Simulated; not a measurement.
# Charge state −1 of Zn_i (6-fold void) in ZnS (F-43m)

Aim: the structure, spin and electronic states of Zn_i (6-fold void) in ZnS (F-43m) with charge −1. The model is a cell of 54 host atoms with 1 Zn put in.

Program: an electronic-structure code. Level of theory: plane-wave PAW DFT, r2SCAN; relaxation and single points of a defect supercell at fixed charge in a uniform background. Results are calculated unless marked as measured.

## 1. Starting point

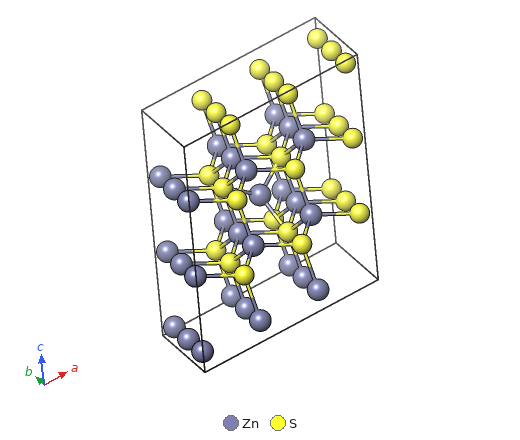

The cell as given, slightly off an axis (zinc blue, sulfur yellow). Bonds to atoms that aren't drawn are left out.

The cell holds 55 atoms: 28 Zn and 27 S. Its edges and angles: a = 11.435 Å, b = 11.435 Å, c = 11.435 Å, α = 60.0°, β = 60.0°, γ = 60.0°. It derives from ZnS (space group F-43m). Nearest the centre at fractional (0.125, 0.292, 0.792): Zn55 at 0.00 Å, Zn7 at 2.23 Å, S6 at 2.23 Å, Zn29 at 2.23 Å, S42 at 2.23 Å, S4 at 2.23 Å, Zn11 at 2.23 Å, S48 at 3.50 Å. The cell carries charge −1.

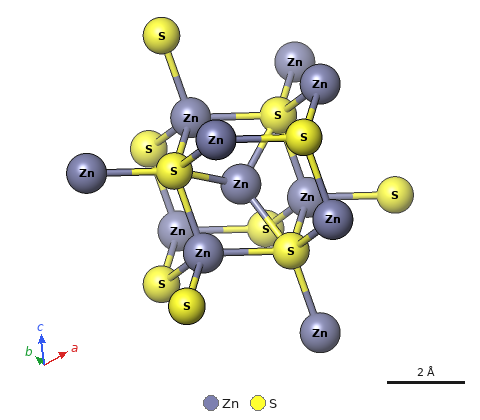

The atoms within 5 Å of the centre.

The host's dielectric constants go in as inputs: 6.09 for the electrons alone, 9.21 with the ions, computed on the host (DFPT, PBEsol, on the r2SCAN cell), and a cell off the functional's own equilibrium shifts the ionic part.

The cell's shortest repeat is 11.4 Å.

The total moment is held at 1 μB.

## 2. Relaxing the atoms, r2SCAN

Random displacements of about 0.05 Å break the site symmetry at the start, so that the relaxation can reach a distorted minimum if there is one. Forces are taken at one point at (¼, ¼, ¼). The cell holds 1 electron more than the neutral one, with a uniform background that keeps it neutral on the whole. The electron count is odd, so at least one spin is unpaired; this run locks the moment at 1 μB.

Contents of qm1_M1.relax/input.yaml:

```yaml
crystal:
  lattice:
    - [0.0, 8.08548368, 8.08548368]
    - [8.08548368, 0.0, 8.08548368]
    - [8.08548368, 8.08548368, 0.0]
  atoms:
    - { symbol: Zn, position: [0.0, 0.0, 0.0] }
    - { symbol: S, position: [0.25, 0.25, 0.25] }
    - { symbol: Zn, position: [0.0, 0.0, 0.33333333] }
    - { symbol: S, position: [0.25, 0.25, 0.58333333] }
    - { symbol: Zn, position: [0.0, 0.0, 0.66666667] }
    - { symbol: S, position: [0.25, 0.25, 0.91666667] }
    - { symbol: Zn, position: [0.0, 0.33333333, 0.0] }
    - { symbol: S, position: [0.25, 0.58333333, 0.25] }
    - { symbol: Zn, position: [0.0, 0.33333333, 0.33333333] }
    - { symbol: S, position: [0.25, 0.58333333, 0.58333333] }
    - { symbol: Zn, position: [0.0, 0.33333333, 0.66666667] }
    - { symbol: S, position: [0.25, 0.58333333, 0.91666667] }
    - { symbol: Zn, position: [0.0, 0.66666667, 0.0] }
    - { symbol: S, position: [0.25, 0.91666667, 0.25] }
    - { symbol: Zn, position: [0.0, 0.66666667, 0.33333333] }
    - { symbol: S, position: [0.25, 0.91666667, 0.58333333] }
    - { symbol: Zn, position: [0.0, 0.66666667, 0.66666667] }
    - { symbol: S, position: [0.25, 0.91666667, 0.91666667] }
    - { symbol: Zn, position: [0.33333333, 0.0, 0.0] }
    - { symbol: S, position: [0.58333333, 0.25, 0.25] }
    - { symbol: Zn, position: [0.33333333, 0.0, 0.33333333] }
    - { symbol: S, position: [0.58333333, 0.25, 0.58333333] }
    - { symbol: Zn, position: [0.33333333, 0.0, 0.66666667] }
    - { symbol: S, position: [0.58333333, 0.25, 0.91666667] }
    - { symbol: Zn, position: [0.33333333, 0.33333333, 0.0] }
    - { symbol: S, position: [0.58333333, 0.58333333, 0.25] }
    - { symbol: Zn, position: [0.33333333, 0.33333333, 0.33333333] }
    - { symbol: S, position: [0.58333333, 0.58333333, 0.58333333] }
    - { symbol: Zn, position: [0.33333333, 0.33333333, 0.66666667] }
    - { symbol: S, position: [0.58333333, 0.58333333, 0.91666667] }
    - { symbol: Zn, position: [0.33333333, 0.66666667, 0.0] }
    - { symbol: S, position: [0.58333333, 0.91666667, 0.25] }
    - { symbol: Zn, position: [0.33333333, 0.66666667, 0.33333333] }
    - { symbol: S, position: [0.58333333, 0.91666667, 0.58333333] }
    - { symbol: Zn, position: [0.33333333, 0.66666667, 0.66666667] }
    - { symbol: S, position: [0.58333333, 0.91666667, 0.91666667] }
    - { symbol: Zn, position: [0.66666667, 0.0, 0.0] }
    - { symbol: S, position: [0.91666667, 0.25, 0.25] }
    - { symbol: Zn, position: [0.66666667, 0.0, 0.33333333] }
    - { symbol: S, position: [0.91666667, 0.25, 0.58333333] }
    - { symbol: Zn, position: [0.66666667, 0.0, 0.66666667] }
    - { symbol: S, position: [0.91666667, 0.25, 0.91666667] }
    - { symbol: Zn, position: [0.66666667, 0.33333333, 0.0] }
    - { symbol: S, position: [0.91666667, 0.58333333, 0.25] }
    - { symbol: Zn, position: [0.66666667, 0.33333333, 0.33333333] }
    - { symbol: S, position: [0.91666667, 0.58333333, 0.58333333] }
    - { symbol: Zn, position: [0.66666667, 0.33333333, 0.66666667] }
    - { symbol: S, position: [0.91666667, 0.58333333, 0.91666667] }
    - { symbol: Zn, position: [0.66666667, 0.66666667, 0.0] }
    - { symbol: S, position: [0.91666667, 0.91666667, 0.25] }
    - { symbol: Zn, position: [0.66666667, 0.66666667, 0.33333333] }
    - { symbol: S, position: [0.91666667, 0.91666667, 0.58333333] }
    - { symbol: Zn, position: [0.66666667, 0.66666667, 0.66666667] }
    - { symbol: S, position: [0.91666667, 0.91666667, 0.91666667] }
    - { symbol: Zn, position: [0.125, 0.291667, 0.791667] }
  host:
    repeats: [3, 3, 3]
    atoms:
      - { symbol: Zn, position: [0.0, 0.0, 0.0] }
      - { symbol: S, position: [0.75, 0.75, 0.75] }
total_charge: -1
basis:
  ecutwfc: 500
  xc_grid: 2
hamiltonian:
  xc: r2scan
  pseudopotentials: { kind: paw, paw: { folder: soft_1 } }
kpoints:
  mp_grid: { grid: [1, 1, 1], shift: [0.25, 0.25, 0.25] }
magnetization:
  spin_polarized: true
  initial_magnetization: 1
  spin_locking: { lock_magnetization: hard }
scf:
  occupations: { method: fixed }
  max_iter: 100
output:
  forces: true
  charged_corrections:
    epsilon: 6.09
    static_epsilon: 9.21
    defect_position: [0.125, 0.291667, 0.791667]
relax:
  f_tol: 0.02
  max_steps: 80
  random_displacement: { amplitude: 0.05, seed: 1254 }
checkpoint:
  write: "../qm1_M1.relax.run"
  compress: false
  write_wavefunctions: true
  write_every: 100000
```

Started as:

```console
dft run input.yaml --threads 8 --pin off --max-ram 15073MiB --backend cpu --events-out ev --progress --plain --runs-dir out
```

Numbers of over 12 decimals in the logs are rounded to 6 here.

The program printed:

```text
[... repeated set-up lines and file paths are left out, and long positions are rounded to six places ...]
Warning: This run holds its total moment fixed (magnetization.spin_locking.lock_magnetization: hard) and mixes its density by anderson or broyden (scf.mixing.algorithm, typed or taken by auto). [...]
Engine: dft, aarch64-unknown-linux-gnu
Pseudopotentials: kind: paw
Pseudopotential: Zn, paw, valence charge 12, recommended cutoff 500 eV (meta_gga), soft_1/Zn.paw
Pseudopotential: S, paw, valence charge 6, recommended cutoff 500 eV (meta_gga), soft_1/S.paw
Functional definition: r2SCAN
  parameter k0 = 0.174
  parameter k1 = 0.065
  parameter a1 = 4.9479
  exchange = r2scan_x(k0 = k0, k1 = k1, a1 = a1)
  correlation = r2scan_c
Crystal: 55 atoms, lattice volume = 1057.178 Å³
Basis set: ecut = 500 eV, 26813 PW (Γ), exchange–correlation on 180×180×180 points (8 copies of the dense FFT grid, shifted against one another)
Bands: 305, of which v1, the nominal top of the filled ones, is band 250 counted from 1 (249 counted from 0)
Symmetry: 1 space group operations
k-points: 1
Non-local potential: Zn, projectors of the file, l = 0: 2, l = 1: 2, l = 2: 3, l = 3: 1
Non-local potential: S, projectors of the file, l = 0: 2, l = 1: 2, l = 2: 1
PAW form: soft (Blöchl's): semilocal exchange-correlation on the pseudo side does not see the compensation charge
PAW frozen core: Zn, regenerated for the run's functional (the file was generated under x = pbe(κ = 0.804, μ = 0.219515), c = pbe(β = 0.066725))
PAW frozen core: S, regenerated for the run's functional (the file was generated under x = pbe(κ = 0.804, μ = 0.219515), c = pbe(β = 0.066725))
PAW one-centre angular grid: Zn, 590 points (default); XC on 160 Gauss nodes
PAW one-centre angular grid: S, 302 points (default); XC on 160 Gauss nodes
Initial density: superposition of atomic densities (chi_scale 0.1, normalization cell, long waves kept (reshape's long-wave potential 0.15 eV rms))
Starting moments: Σ|m| = 1 μB on 55 of 55 sites
Initial wavefunctions: pseudopotential atomic-orbital guess
Functional: x = r2scan, c = r2scan; τ floored in thin density (d = 2e-4 eV/Å³)
iter 1 solved again at ethr=3.02e-3 eV; its pass at ethr=3.10e-3 eV (dr2=1.51e1 eV) is discarded
SCF iter   1: F=—  HF=-117611.321607 eV  |F-HF|=—  |Δ(HF+E_count)|=         —  Δρ=2.36e-2 (↑2.19e-2 ↓2.36e-2)  dr2=1.53e1  dr2_τ=1.21e-1  dr2_m=3.03e-2  M=1.000 μB ∫|m|=1.010 μB  β_m=1.20  ethr=3.02e-3  ⟨swp⟩=1.0  Hψ=2962  notcnv=0  defer=100
preconditioner: auto → Resta (q_TF=auto, 2.407 Å⁻¹)  ε∞=5.6  [insulator: Δε(μ)=0.138 eV  Ē_g=11.888 eV  n_scr=258 (ndim 8)  ℏωp=25.5 eV  f_vac=0.000  ε∞_Penn≈5.6]
spin=Collinear: Resta preconditioning applied to the charge; magnetization (m = ρ↑ − ρ↓) channel mixes plain (no charge-response kernel on spin).
SCF iter   2: F=—  HF=-117610.820963 eV  |F-HF|=—  |Δ(HF+E_count)|=   5.01e-1  Δρ=1.42e-2 (↑1.42e-2 ↓1.41e-2)  dr2=6.76e0  dr2_τ=1.05e-2  dr2_m=1.72e-3  M=1.000 μB ∫|m|=1.116 μB  β_m=1.20  ethr=3.02e-3  ⟨swp⟩=4.0  Hψ=960  notcnv=0  defer=106  κ⁻¹=1.0e0(r=1)
SCF iter   3: F=—  HF=-117610.718798 eV  |F-HF|=—  |Δ(HF+E_count)|=   1.02e-1  Δρ=5.18e-3 (↑5.06e-3 ↓5.18e-3)  dr2=9.60e-1  dr2_τ=2.91e-3  dr2_m=3.96e-3  M=1.000 μB ∫|m|=1.237 μB  β_m=1.20  ethr=1.35e-3  ⟨swp⟩=4.0  Hψ=1175  notcnv=0  defer=107  κ⁻¹=4.8e-2(r=2)
SCF iter   4: F=—  HF=-117610.742141 eV  |F-HF|=—  |Δ(HF+E_count)|=   2.33e-2  Δρ=2.18e-3 (↑2.18e-3 ↓2.17e-3)  dr2=2.09e-1  dr2_τ=6.59e-4  dr2_m=2.32e-3  M=1.000 μB ∫|m|=1.209 μB  β_m=1.20  ethr=1.92e-4  ⟨swp⟩=3.0  Hψ=961  notcnv=0  defer=107  κ⁻¹=1.2e-2(r=3)
SCF iter   5: F=—  HF=-117610.774409 eV  |F-HF|=—  |Δ(HF+E_count)|=   3.23e-2  Δρ=1.30e-3 (↑1.30e-3 ↓1.22e-3)  dr2=9.34e-2  dr2_τ=2.14e-4  dr2_m=8.81e-4  M=1.000 μB ∫|m|=1.162 μB  β_m=1.20  ethr=4.19e-5  ⟨swp⟩=3.5  Hψ=1016  notcnv=0  defer=107  κ⁻¹=4.8e-3(r=4)
SCF iter   6: F=—  HF=-117610.780791 eV  |F-HF|=—  |Δ(HF+E_count)|=   6.38e-3  Δρ=6.58e-4 (↑5.51e-4 ↓6.58e-4)  dr2=2.39e-2  dr2_τ=5.96e-5  dr2_m=1.39e-4  M=1.000 μB ∫|m|=1.130 μB  β_m=1.20  ethr=1.87e-5  ⟨swp⟩=4.0  Hψ=1018  notcnv=0  defer=107  κ⁻¹=1.2e-3(r=5)
SCF iter   7: F=—  HF=-117610.784266 eV  |F-HF|=—  |Δ(HF+E_count)|=   3.48e-3  Δρ=3.85e-4 (↑3.85e-4 ↓3.56e-4)  dr2=5.54e-3  dr2_τ=2.89e-5  dr2_m=3.06e-4  M=1.000 μB ∫|m|=1.122 μB  β_m=1.20  ethr=4.80e-6  ⟨swp⟩=2.5  Hψ=1089  notcnv=0  defer=107  κ⁻¹=5.7e-4(r=6)
SCF iter   8: F=—  HF=-117610.787324 eV  |F-HF|=—  |Δ(HF+E_count)|=   3.06e-3  Δρ=3.61e-4 (↑3.61e-4 ↓2.91e-4)  dr2=5.17e-3  dr2_τ=1.54e-5  dr2_m=1.61e-4  M=1.000 μB ∫|m|=1.144 μB  β_m=1.20  ethr=1.11e-6  ⟨swp⟩=3.0  Hψ=1065  notcnv=0  defer=107  κ⁻¹=3.3e-5(r=7)
SCF iter   9: F=—  HF=-117610.788022 eV  |F-HF|=—  |Δ(HF+E_count)|=   6.98e-4  Δρ=2.14e-4 (↑2.10e-4 ↓2.14e-4)  dr2=1.52e-3  dr2_τ=5.60e-6  dr2_m=3.18e-5  M=1.000 μB ∫|m|=1.175 μB  β_m=1.20  ethr=1.04e-6  ⟨swp⟩=3.5  Hψ=1097  notcnv=0  defer=107  κ⁻¹=1.7e-5(r=8)
SCF iter  10: F=—  HF=-117610.788279 eV  |F-HF|=—  |Δ(HF+E_count)|=   2.57e-4  Δρ=1.35e-4 (↑1.35e-4 ↓1.13e-4)  dr2=5.38e-4  dr2_τ=2.31e-6  dr2_m=1.96e-5  M=1.000 μB ∫|m|=1.184 μB  β_m=1.20  ethr=3.04e-7  ⟨swp⟩=3.0  Hψ=1099  notcnv=0  defer=107  κ⁻¹=2.0e-5(r=8)
[...]
relax step  14: F+E_penalty+E_count = -117613.47147780 eV  Δ(F+E_penalty+E_count) = -1.973e-3 eV  max|allowed force component| = 6.499e-3 eV/Å  Δτ_max = 0.0317 Å  (11 SCF iters, accepted)
[...]
relax step  15: F+E_penalty+E_count = -117613.47168080 eV  Δ(F+E_penalty+E_count) = -2.030e-4 eV  max|allowed force component| = 1.386e-2 eV/Å  Δτ_max = 0.0264 Å  (9 SCF iters, accepted)
NSCF: frozen V_eff on 1 k-points
the band table was solved once a step of the walk had ended and its energy, with any forces and stress, was formed, with the checks that follow a solve (2628 applications of the Hamiltonian). They found nothing against the state; [...]
iter 1 solved again at ethr=1.06e-11 eV; its pass at ethr=3.10e-3 eV (dr2=5.31e-8 eV) is discarded
SCF iter   1: F=—  HF=-117613.471681 eV  |F-HF|=—  |Δ(HF+E_count)|=         —  Δρ=1.17e-6 (↑1.16e-6 ↓1.17e-6)  dr2=5.30e-8  dr2_τ=2.00e-10  dr2_m=6.42e-11  M=1.000 μB ∫|m|=1.085 μB  β_m=1.20  ethr=1.06e-11  ⟨swp⟩=1.0  Hψ=1694  notcnv=0
SCF iter   2: F=-117613.471681 eV  HF=-117613.471681 eV  |F-HF|=2.34e-8  |Δ(HF+E_count)|=   1.81e-8  Δρ=9.20e-7 (↑9.18e-7 ↓9.20e-7)  dr2=3.41e-8  dr2_τ=1.13e-10  dr2_m=5.11e-12  M=1.000 μB ∫|m|=1.085 μB  ethr=1.06e-11  ⟨swp⟩=3.0  Hψ=1340  notcnv=0
SCF 16 converged in 2 iterations: F = -117613.471681 eV  dr2 = 3.41e-8
NSCF: frozen V_eff on 1 k-points
the band table was solved once a step of the walk had ended and its energy, with any forces and stress, was formed, with the checks that follow a solve (1834 applications of the Hamiltonian). They found nothing against the state; [...]
SCF converged after 2 iterations
Stability not checked: this state was not tested for a lower state beside it, because the mixer in use, unlike msr1, does not test its closes by its own steps (another_mixer; see scf.mixing.algorithm and scf.lower_state_search)
Magnetization: 1.0000 μB (250.0000 up, 249.0000 down)
Absolute magnetization: 1.1018 μB (∫|ρ↑−ρ↓|, with the PAW one-centre terms)
Spin contamination: 0.0009 ħ² per cell (⟨S²⟩ above its minimum at these occupations)
Per-site moments (μB) at R_I (Å): [(0.00284011, 0.944648), (0.0089702, 0.953679), (0.00747129, 0.956040), [... 52 left out ...]
Free energy (F): -117613.471681 eV
Harris-Foulkes:  -117613.471681 eV  (|F-HF|=2.34e-8)
Internal energy: -117613.471681 eV  (E = F + TS)
E sigma→0 (E₀):  -117613.471681 eV
Fermi energy:    8.978594 (↑ 8.978594, ↓ 7.737886) eV
--- Per-component energies (eV) ---
  E_band       = 71.927075
  E_kinetic    = 6982.755460
  E_local      = -63471.119661  (includes V_loc(G=0)·N_el)
  E_nonlocal   = 24069.529376
  E_hartree    = 24328.099429
  E_xc         = -4242.266531
  E_vxc        = -3867.218583  (∫ρ·V_xc dr)
  E_paw        = -70315.316253  (= ΣΔE_a)
  E_vpaw       = -12486.544251  (= ΣTr[D̂ρ^β])
  E_aug_tail   = 0.001987  (compensation charges beyond the density's cutoff)
  E_vtau       = 188.326056  (kinetic-family band-sum trace: ∫τ·v_τ [+ j·A + Jᵃ·Aᵃ] dr)
  E_ewald      = -34957.078512
  E_core_change = -8.076974  (= ΣΔE_core)
  E_smearing   = -0.000000  (= −TS)
  E_closure    = -0.000000  (closes the sum)
  E_deformation_potential = -12.137880  (in the stress; not in F)
  Σ components = -117613.471681   (vs F -117613.471681, Δ=0.00e0)
--- Forces (eV/Å), atoms counted from 1 ---
  atom   1  Zn    -0.00197426     0.00552510     0.00051875
  atom   2  S     -0.00202307     0.00314306     0.00057194
  [... 1 atom left out ...]
  atom   4  S     -0.00174629    -0.00056540     0.00578354
  [... 1 atom left out ...]
  atom   6  S      0.00087833     0.00185791     0.00576549
  atom   7  Zn    -0.00356891     0.00010394     0.00214746
  [... 2 atoms left out ...]
  atom  10  S     -0.00138604     0.00167070    -0.00065920
  atom  11  Zn    -0.00027823     0.00407113     0.00077035
  [... 5 atoms left out ...]
  atom  17  Zn    -0.00540171     0.00891797    -0.00300363
  [... 11 atoms left out ...]
  atom  29  Zn     0.00319397    -0.00494277    -0.00619286
  [... 12 atoms left out ...]
  atom  42  S      0.00228758    -0.00626065    -0.00650665
  [... 5 atoms left out ...]
  atom  48  S      0.00245023    -0.00009507     0.00144080
  [... 6 atoms left out ...]
  atom  55  Zn    -0.00331247    -0.00704871     0.00030255
  max |Σ_I F_I| component: 2.36e-3 eV/Å
--- Charged-cell corrections in eV (Makov–Payne, q = -1.000 e, ε = 9.210) ---
  F (periodic)     = -117613.471681  (uncorrected; the corrections below are reported, never added to it)
  E_corr1          = +0.221642  (monopole, q²α_M/2εL)
  F Makov-Payne    = -117613.250039  (F + E_corr1; no measured alignment; for a localised charge, not one spread in a band: unchecked)
  no potential alignment in this run, which stands beside a crystal: run the host's input off dft write-host-input, and read the two finished runs by dft place-levels (neither reads a slab, a wire or a sheet, whose cell leaves a vacuum)
--- Band table (eV) ---
  k-point 0 ↑: bands = ["-7.9256", "-7.5325", "-7.3291", "-7.3286", [... 297 left out ...] "12.9657", "13.0628", "13.0639", "13.1714"]
  k-point 0 ↓: bands = ["-7.9050", "-7.5121", "-7.3091", "-7.3087", [... 297 left out ...] "12.9980", "13.0927", "13.0939", "13.2040"]
--- Relaxed structure (15 steps of the walk, 13 accepted, 0 SCFs on fresh bases) ---
  F+E_penalty+E_count = -117613.47168080 eV   max|allowed force component| = 1.386e-2 eV/Å
  atoms:
    - { symbol: Zn, position: [-0.001913, -0.007539, 0.004132] }
    - { symbol: S, position: [0.250582, 0.247280, 0.249264] }
    [... 1 atom left out ...]
    - { symbol: S, position: [0.267828, 0.237338, 0.573089] }
    [... 1 atom left out ...]
    - { symbol: S, position: [0.253299, 0.241759, 0.920442] }
    - { symbol: Zn, position: [-0.011603, 0.320366, 0.021182] }
    [... 2 atoms left out ...]
    - { symbol: S, position: [0.253477, 0.584596, 0.577460] }
    - { symbol: Zn, position: [0.006521, 0.338419, 0.673843] }
    [... 5 atoms left out ...]
    - { symbol: Zn, position: [-0.011258, 0.684616, 0.656146] }
    [... 11 atoms left out ...]
    - { symbol: Zn, position: [0.354459, 0.320116, 0.655546] }
    [... 12 atoms left out ...]
    - { symbol: S, position: [0.905890, 0.237330, 0.935000] }
    [... 5 atoms left out ...]
    - { symbol: S, position: [0.910229, 0.584622, 0.920647] }
    [... 6 atoms left out ...]
    - { symbol: Zn, position: [0.092261, 0.422327, 0.759024] }
```

Elapsed: 8.3 min, on 8 threads of Arm Neoverse V2, shared host; peak memory 5.1 GiB.

Relaxation path:

```csv
step,energy less that of the first step (eV),largest force component (eV/Å)
1,0.0000,2.7624
2,-1.2909,1.8378
3,-2.2198,0.3604
4,-2.4131,0.3287
5,-2.5644,0.2260
6,-2.6358,0.1271
7,-2.6472,0.1366
8,-2.6657,0.1364
9,-2.6761,0.0570
10,-2.6749,0.0783
11,-2.6797,0.0135
12,-2.6810,0.0250
13,-2.6804,0.1013
14,-2.6829,0.0065
15,-2.6831,0.0139
```

Relaxation steps 10, 13 were tried and not accepted.

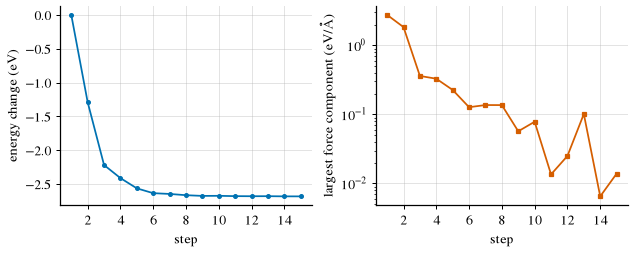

Energy and largest force along the relaxation.

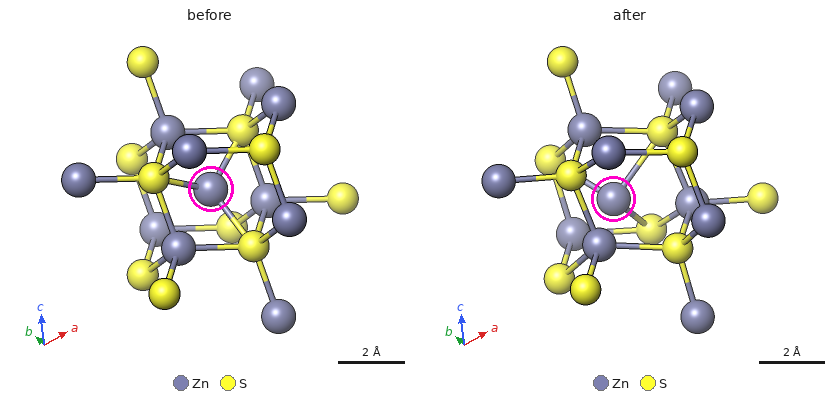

Before and after: the atoms that start within 5 Å of the centre. Zn55, which moves most, is ringed if it is among them.

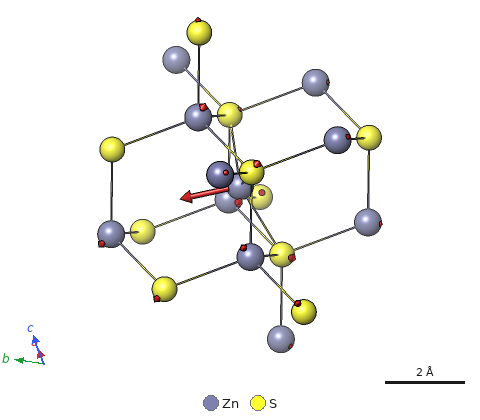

Displacements in the relaxation from the typed sites near the centre, scaled, the mean shift taken out; the longest in the cell stands for 1.23 Å.

The atoms that moved most (Å, from the sites as typed, ahead of the random displacement, the mean shift of all atoms taken out):

```csv
atom,dx,dy,dz,length
Zn55,0.789,-0.524,0.792,1.234
Zn29,-0.201,0.085,0.064,0.227
Zn7,0.062,0.082,-0.199,0.224
S42,0.042,0.065,-0.190,0.205
S4,-0.189,0.065,0.042,0.204
Zn17,0.056,-0.172,0.054,0.189
S46,0.040,-0.168,0.039,0.177
Zn11,0.095,0.115,0.094,0.176
```

The largest force component ends at 0.0139 eV/Å, within the tolerance of 0.02 eV/Å. The energy fell by 2.68 eV, counted from the randomly displaced start.

Neighbours of Zn55 at the end:

```csv
atom,distance (Å)
Zn11,2.379
Zn7,2.467
Zn29,2.467
Zn17,2.469
S6,2.617
S10,2.625
S48,2.629
S4,3.001
S42,3.005
S46,3.014
```

[end of part 1 of 2]

[Logs are printed without paths, hosts, clocks, repeated set-up lines and the standing remarks that a program may print on its own settings, such as how far it seeks lower states.]

[Hosts, paths, dates, database ids (printed as entryN), source tags and the programs' standing remarks are cut or masked in the printed files.]

[A defect's name tells the site on which it was built; relaxed atoms can leave that site.]

[For some hosts the program warned that the k-mesh of the response run may be too coarse for force constants and the static dielectric constant; such warnings are not shown here.]
